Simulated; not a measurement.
# Charge state −1 of K_i (8-fold void) in KCl (Fm-3m), part 2 of 2

One charge state (−1) of a self-interstitial in KCl (Fm-3m), run in a cell of 54 host atoms with 1 K put in.

Plane-wave PAW DFT, PBEsol; relaxation and single points of a defect supercell at fixed charge in a uniform background.

So far: The structure; Relaxation, PBEsol.

### 3. Single point on the relaxed structure

Level of this step: plane-wave PAW DFT, PBEsol; single point of a charged defect supercell on the structure relaxed with PBEsol.

The relaxed structure is kept and the sampling changed to a 2×2×2 shifted mesh. This run also reports how far each state near the gap is spread.

The sampling is now a 2×2×2 shifted mesh.

The input, qm1.point/input.yaml:

```yaml
crystal:
  checkpoint: "../qm1.relax.run"
  host: checkpoint
total_charge: -1
basis:
  ecutwfc: 420
  xc_grid: 2
hamiltonian:
  xc: pbesol
kpoints:
  mp_grid: { grid: [2, 2, 2], shift: [0.5, 0.5, 0.5] }
scf:
  occupations: { method: fermi_dirac, width: 0.01 }
  max_iter: 60
output:
  forces: true
  eigenvalues: true
  charged_corrections:
    epsilon: 2.38
    static_epsilon: 5.25
    defect_position: [0.75, 0.083333, 0.75]
  eigenstates: { localisation: true }
  populations: true
  band_densities: [{ bands: [v1, v1] }, { bands: [c1, c1] }]
  write_density: true
  write_potential: true
  volumetric_format: npy
checkpoint:
  read: "../qm1.relax.run"
  write: "../qm1.point.run"
  compress: false
  write_wavefunctions: false
  write_every: 100000
```

The run is started by

```bash
$ dft run input.yaml --threads 4 --pin off --max-ram 14131MiB --backend cpu --events-out ev --progress --plain --runs-dir out
```

Numbers of over 12 decimals in the logs are rounded to 6 here.

Log:

```text
[...]
crystal.checkpoint: the structure is that of <dir>, a `relax` run, at its step 5: its result, under pbesol at a charge of -1 e; 55 atoms read, 0 with a starting moment; crystal.structure_sha256 for this input is
[...]
Crystal: 55 atoms, lattice volume = 1642.389 Å³
Basis set: ecut = 420 eV, 32143 PW (Γ), exchange–correlation on 180×180×180 points (8 copies of the dense FFT grid, shifted against one another)
Bands: 276, of which v1, the nominal top of the filled ones, is band 221 counted from 1 (220 counted from 0)
Symmetry: 1 space group operations
[...]
k-points: 4 of 8 (time reversal used)
[...]
SCF iter   6: F=-71186.898080 eV  HF=-71186.898079 eV  |F-HF|=9.50e-8  |Δ(HF+E_count)|=   8.80e-7  Δρ=1.84e-6  dr2=7.69e-8  ethr=2.26e-11  ⟨swp⟩=20.2  Hψ=9731  notcnv=0
SCF 1 converged in 6 iterations: F = -71186.898080 eV  dr2 = 7.69e-8
[...]
SCF converged after 6 iterations
Free energy (F): -71186.898080 eV
[...]
Internal energy: -71186.898080 eV  (E = F + TS)
E sigma→0 (E₀):  -71186.898080 eV
Fermi energy:    6.826593 eV
[...]
--- Forces (eV/Å), atoms counted from 1 ---
  atom   1  K     -0.00220796    -0.01978077    -0.00206760
  atom   2  Cl     0.00453858    -0.00290298     0.00441458
  [... 2 atoms left out ...]
  atom   5  K      0.00059375     0.00306536     0.00394406
  [... 7 atoms left out ...]
  atom  13  K      0.00697518    -0.02041771     0.00669883
  [... 10 atoms left out ...]
  atom  24  Cl     0.03830346    -0.02541563    -0.02473499
  [... 12 atoms left out ...]
  atom  37  K      0.00182263     0.00233878     0.00066618
  [... 2 atoms left out ...]
  atom  40  Cl    -0.02350971    -0.02485862     0.03671668
  atom  41  K     -0.00803878    -0.00717766    -0.00630348
  atom  42  Cl     0.02748793     0.02916200     0.02837913
  [... 4 atoms left out ...]
  atom  47  K      0.00255394     0.00024742     0.00303600
  [... 6 atoms left out ...]
  atom  54  Cl    -0.02286990     0.03851322    -0.02528176
  atom  55  K     -0.00761640    -0.00685608    -0.00844237
  max |Σ_I F_I| component: 1.24e-6 eV/Å
--- Charged-cell corrections in eV (Makov–Payne, q = -1.000 e, ε = 2.380 of the electrons, 5.250 with the ions) ---
[...]
E_corr1          = +0.740558  (monopole, q²α_M/2εL)
  F Makov-Payne    = n/a  (the rows are of the electrons' constant alone; dft place-levels tells what screens the charge)
[...]
--- Band table (eV) ---
[...]
[... further k-points left out ...]
--- Löwdin populations: 55 sites ---
  site symbol       q [e]
     0      K      8.2930
     1     Cl      7.7056
  [... 2 atoms left out ...]
     4      K      8.3182
  [... 7 atoms left out ...]
    12      K      8.2886
  [... 10 atoms left out ...]
    23     Cl      7.7050
  [... 12 atoms left out ...]
    36      K      8.3182
  [... 2 atoms left out ...]
    39     Cl      7.7050
    40      K      8.3223
    41     Cl      7.7050
  [... 4 atoms left out ...]
    46      K      8.3183
  [... 6 atoms left out ...]
    53     Cl      7.7050
    54      K      8.3252
  spilling = 0.003949 (of n_electrons = 442.000000)
--- Band densities, each state counted as filled ---
  window                                       electrons  max residual (eV)  cut levels
  bands: [v1, v1]                               2.000000             3.4e-9           0
  bands: [c1, c1]                               2.000000             2.4e-4           0
```

The job ended after 2 min (4 threads of Arm Neoverse V2, shared host; peak memory 7.3 GiB).

Under PBEsol at a 2×2×2 shifted mesh the largest force component on this structure is 0.04 eV/Å.

From eigenstates.tsv, first k-point; energies on the run's zero. The participation number counts the atoms that a state is spread over, of 55; bands count from 0.

```csv
spin,band,energy (eV),occupation,participation,largest share on,share
both,215,0.926,2.00,18.0,Cl48,0.13
both,216,0.926,2.00,18.0,Cl38,0.13
both,217,0.990,2.00,18.7,Cl34,0.08
both,218,1.056,2.00,21.0,Cl48,0.09
both,219,1.056,2.00,21.0,Cl6,0.09
both,220,6.240,2.00,52.0,K47,0.03
both,221,7.322,0.00,47.0,K41,0.04
both,222,7.533,0.00,38.8,K55,0.07
both,223,7.535,0.00,39.1,K55,0.07
both,224,7.663,0.00,49.7,Cl34,0.04
both,225,7.721,0.00,31.4,K47,0.08
```

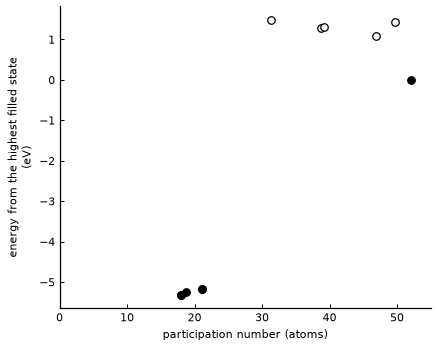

States next to the filling edge at the first k-point: energy against spread. Filled marks are occupied, open marks empty.

Under PBEsol at the first k-point of a 2×2×2 shifted mesh, the highest filled state is spread over 52 of 55 atoms, and the lowest empty one, 1.08 eV above it, is spread over 47 of 55 atoms.

Valence electrons by atom (Löwdin), nearest atoms first, with the excess over far atoms of the same element, which can also hold differences between inequivalent host sites (the log counts sites from 0):

| atom | distance from the centre (Å) | electrons | excess |
| --- | --- | --- | --- |
| K55 | 0.00 | 8.325 | 0.041 |
| Cl54 | 2.82 | 7.705 | 0.000 |
| Cl42 | 2.82 | 7.705 | 0.000 |
| Cl40 | 2.82 | 7.705 | 0.000 |
| Cl24 | 2.83 | 7.705 | 0.000 |
| K5 | 3.16 | 8.318 | 0.034 |
| K41 | 3.16 | 8.322 | 0.039 |
| K37 | 3.16 | 8.318 | 0.034 |

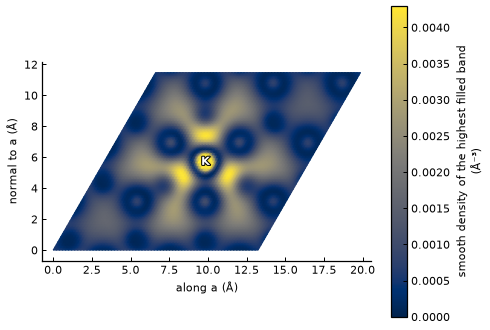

Smooth density of the highest filled band in the ac plane at fractional y = 0.083, through the centre, with atoms of K within 0.45 Å of it.

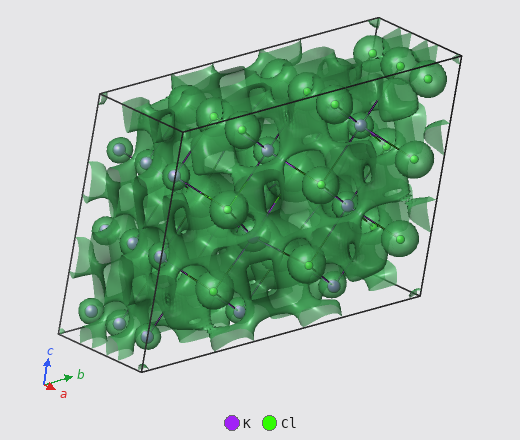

Surface of smooth density of the highest filled band = 0.0011 Å⁻³, which holds about 70 % of the integral of its size. Bonds to atoms that aren't drawn are left out.

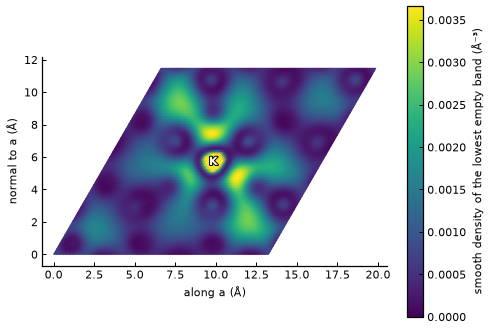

Smooth density of the lowest empty band in the ac plane at fractional y = 0.083, through the centre, with atoms of K within 0.45 Å of it.

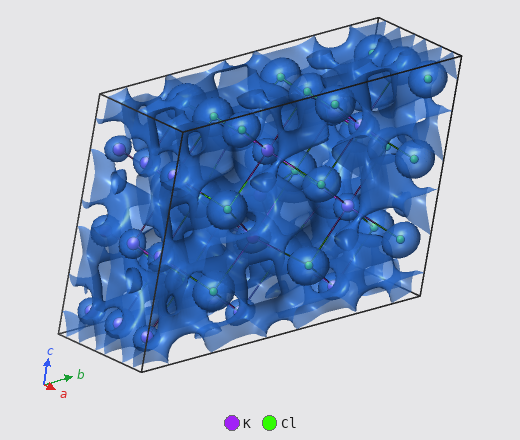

Surface of smooth density of the lowest empty band = 0.0011 Å⁻³, which holds about 70 % of the integral of its size. Bonds to atoms that aren't drawn are left out.

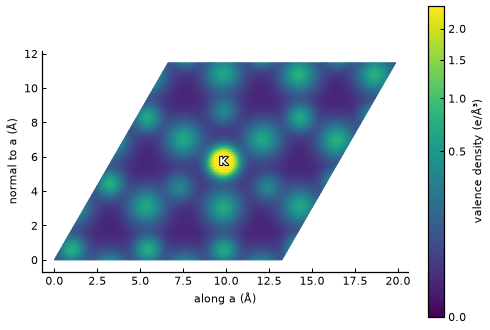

Valence density in the ac plane at fractional y = 0.083, through the centre, with atoms of K within 0.45 Å of it. It is the smooth field of the valence electrons, not physical close to the nuclei. The colour scale is stretched toward low values.

From the caveats of place-levels on the PBEsol run of this state at a 2×2×2 shifted mesh, each cut to its opening words:

- charge −1: how wide its charge is, is not read beside other atoms or cores, and a band state would take no correction
- charge −1: a band-filling correction moves a carrier to the host's band edge, which changes its energy by -0.488 eV
- charge −1: its alignment with the host at atomic sites is doubtful: the mean over the far sites moves by -0.0816 eV from their farther parts to their nearer, more than [...]
- charge −1: its displacements don't fall off away from the defect: farther atoms stand 0.041 Å off the host's places

### 4. Outcome

```
charge                                                                 : −1
total moment                                                           : none, the run has no spin polarisation
energy gained in the first finished relaxation of this state as set up : 1.48 eV, from the start as set up
largest displacement from the places given at the start                : 0.46 Å
neighbours of K55                                                      : Cl 2.82, Cl 2.82, Cl 2.82, Cl 2.83, K 3.16, K 3.16, K 3.16, K 3.17 Å
highest filled state at the first k-point                              : spread over 52 of 55 atoms
lowest empty state at the first k-point                                : 1.08 eV above it, spread over 47 of 55 atoms
```

What this shows: At charge −1 the cell relaxes by 1.48 eV from its start (a figure that depends in part on that start) in its first finished relaxation; after the last one (PBEsol) atoms stand up to 0.46 Å from the places given at the start; at the first k-point the highest filled state is spread over 52 of 55 atoms and the lowest empty one lies 1.08 eV above it. place-levels (PBEsol) holds charge −1 at 0 μB, and puts (0/−1) at 5.15 eV (with band filling) above the valence top, with a gap of 5.10 eV. The energy fell by 1.484 eV from the randomly displaced start; against the sites as typed, K47 ends farthest off, by 0.46 Å, once the mean shift is taken out. Against a neutral run at the same places, place-levels reads the difference in charge as wide (3.60 Å where it is widest against the cell, wide from 1.87 Å); the carrier so read can be that of either run. Under PBEsol at a 2×2×2 shifted mesh, the place-levels run that reads this state adds a band-filling term of -0.49 eV, which it does where it finds carriers beyond a band edge of the host. Limits: PBEsol makes the gap too small and tends to spread out bound carriers.

[Logs are printed without paths, hosts, clocks, repeated set-up lines and the standing remarks that a program may print on its own settings, such as how far it seeks lower states.]

[Hosts, paths, dates, database ids (printed as entryN), source tags and the programs' standing remarks are cut or masked in the printed files.]

[A defect's name tells the site on which it was built; relaxed atoms can leave that site.]

[For some hosts the program warned that the k-mesh of the response run may be too coarse for force constants and the static dielectric constant; such warnings are not shown here.]
